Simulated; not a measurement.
# MnO₂: which moments are parallel?

MnO₂ (space group Pnnm, No. 58). Collinear spins, r²SCAN+U. Red arrows stand for moments up, blue ones for moments down; the arrows' direction in space is only a way to draw them. Other atoms are drawn small. Thin lines mark a cell that repeats in the calculation.

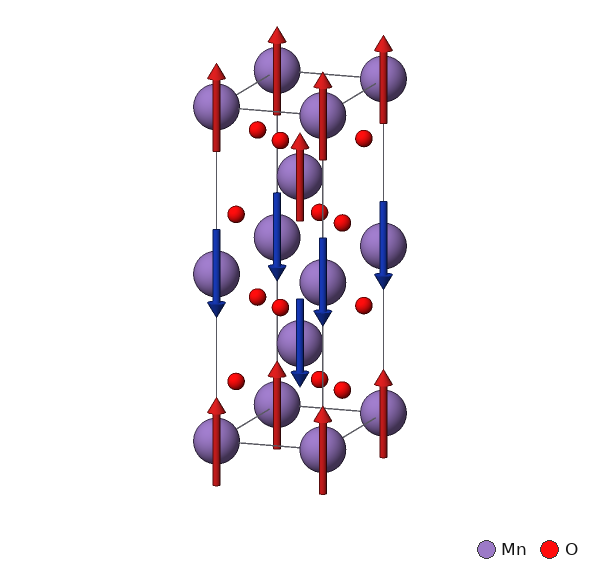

The Mn atoms carry 2.57 μB each, as the program attributes them to the atoms. Counted once each, as many moments point up as down, so the order is antiferromagnetic; the picture shows some atoms more than once. Seen from any one Mn atom, both Mn at 2.86 Å are parallel; of the 8 Mn at 3.42 Å, 4 are parallel and 4 antiparallel; both Mn at 4.33 Å are antiparallel. Whether this order is the lowest in energy takes runs of other orders to tell.

Cost of the run (SCF, r2SCAN+U, spin-polarised, MnO2, 12 atoms, k-mesh 3×6×8, cutoff 500 eV): 22 s of wall time on 4 threads of Intel Xeon Platinum 8488C (Sapphire Rapids), shared host.
